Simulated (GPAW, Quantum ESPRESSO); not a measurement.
Consider SnP (I4mm).

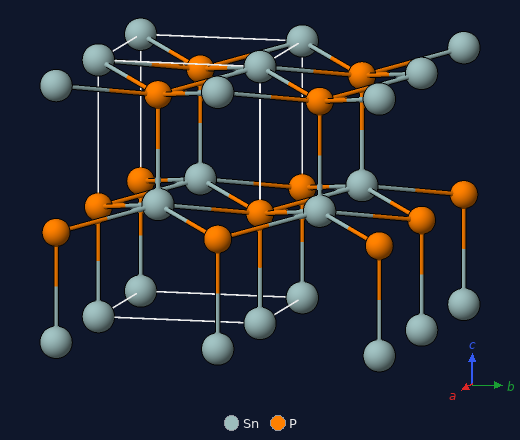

The structure (tin teal, phosphorus orange). 2×2×1 conventional cells are drawn. Some periodic images of atoms are drawn too.

```cif
data_structure
_symmetry_space_group_name_H-M 'P 1'
_symmetry_Int_Tables_number 1
_cell_length_a 4.0284
_cell_length_b 4.0284
_cell_length_c 4.0284
_cell_angle_alpha 123.216
_cell_angle_beta 123.216
_cell_angle_gamma 84.515
_cell_volume 43.76
loop_
_atom_site_label
_atom_site_type_symbol
_atom_site_fract_x
_atom_site_fract_y
_atom_site_fract_z
_atom_site_occupancy
Sn1 Sn 0.00000 0.00000 0.00000 1
P2 P 0.42800 0.42800 0.00000 1
```

Absorber: atom 2, with 1 Sn at 2.55 Å and 4 Sn at 2.74 Å (distorted square pyramidal, site symmetry 4mm). Method: Quantum ESPRESSO XSpectra, LDA, excited-electron core hole (neutral cell), 8-atom cell with 5.4 Å between holes, 6×6×6 k points, dipole transitions, Lorentzian half width 0.3 eV up to 4 eV, rising linearly to 2.5 eV at 25 eV.

**Question.** Predict the near-edge structure at the P K edge.

Main maxima up to 24 eV above the zero (height): 2.3 eV (1.91) and 3.9 eV (2.24). A K edge sees empty p states on the absorber. The total-energy difference is 2146.76 eV. One term is added: -15.84 eV, since the hole is spin-paired here and a spin-polarised one costs that much less in the free atom (computed apart). The photon energy is then 2130.92 eV. The functional leaves an error in such absolute values: in the free atom LDA prices this hole 8.5 eV below PBE (computed apart), and PBE is itself good to a few eV.

The P K spectrum (energy from the energy zero of the input (xe0, at the border of filled and empty states); intensity scaled to a mean of 1 over the first 20 eV; the points at xe0, where the cut of filled states can leave a spike, are interpolated; polarised curves are means over the symmetry-equivalent atoms):

| E (eV) | isotropic | ε ⊥ c | ε ∥ c |
| --- | --- | --- | --- |
| -2.0 | 0.05 | 0.05 | 0.05 |
| -0.5 | 0.16 | 0.17 | 0.14 |
| 1.0 | 0.69 | 0.66 | 0.75 |
| 2.5 | 1.81 | 1.55 | 2.32 |
| 4.0 | 2.22 | 2.51 | 1.62 |
| 5.5 | 1.41 | 1.50 | 1.23 |
| 7.0 | 0.96 | 1.03 | 0.83 |
| 8.5 | 0.62 | 0.63 | 0.60 |
| 10.0 | 0.62 | 0.55 | 0.77 |
| 11.5 | 0.78 | 0.67 | 1.02 |
| 13.0 | 0.84 | 0.81 | 0.90 |
| 14.5 | 0.85 | 0.83 | 0.88 |
| 16.0 | 0.85 | 0.85 | 0.86 |
| 17.5 | 0.83 | 0.83 | 0.83 |
| 19.0 | 0.83 | 0.84 | 0.82 |
| 20.5 | 0.86 | 0.89 | 0.81 |
| 22.0 | 0.90 | 0.94 | 0.82 |
| 23.5 | 0.96 | 1.00 | 0.87 |
| 25.0 | 0.99 | 1.02 | 0.94 |
| 26.5 | 0.97 | 0.98 | 0.95 |
| 28.0 | 0.92 | 0.91 | 0.93 |
| 29.5 | 0.91 | 0.89 | 0.93 |
| 31.0 | 0.91 | 0.90 | 0.94 |

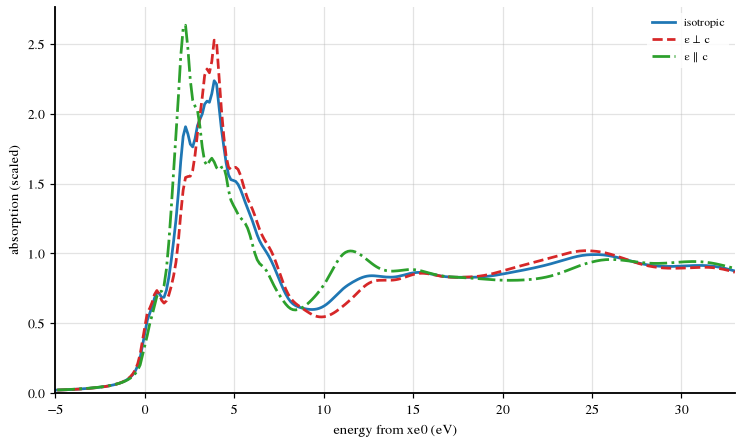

The P K edge.

The primitive cell holds an odd number of electrons, so a spin-paired run has to come out metallic; that is right for a metal, but some such compounds are magnetic or distorted insulators. The holes are only 5.4 Å apart, so the shape is probably not converged with cell size; no larger cell was run here. The structure is a published determination, not relaxed.

What the underlying runs cost (LDA, SnP, cutoff 47 Ry), on shared hosts:

| program | run | atoms | k-mesh | core hole | hardware | wall time |
| --- | --- | --- | --- | --- | --- | --- |
| Quantum ESPRESSO's pw.x | SCF | 2 | 10×10×10 | – | 4 MPI ranks of Arm Neoverse V2 | 8.8 s |
| Quantum ESPRESSO's pw.x | SCF | 8 | 5×5×5 | XCH | 4 MPI ranks of Arm Neoverse V2 | 29 s |
| Quantum ESPRESSO's xspectra.x | a stored spectrum broadened anew | 8 | 6×6×6 | XCH | 1 thread of Arm Neoverse V2 | 5.7 s |

Each time is that of one step. Some steps read the files of earlier runs, which need not all be listed here.

[Banner, clock and machine lines of the logs are left out without a mark of their own.]

[Logs are printed without paths, hosts, clocks, repeated set-up lines and the standing remarks that a program may print on its own settings, such as how far it seeks lower states.]

[Hosts, paths, dates, database ids (printed as entryN), source tags and the programs' standing remarks are cut or masked in the printed files.]

[Lists of maxima count a maximum above −3 eV only where it reaches 4 % of the highest in the window and stands out from its surroundings by 2 % of it (1.5 % where it reaches 55 %); shoulders and weaker maxima are passed over, and of the rest the first, up to two pre-edge ones and the few strongest are named.]

[This study's Quantum ESPRESSO runs used version 7.5.]
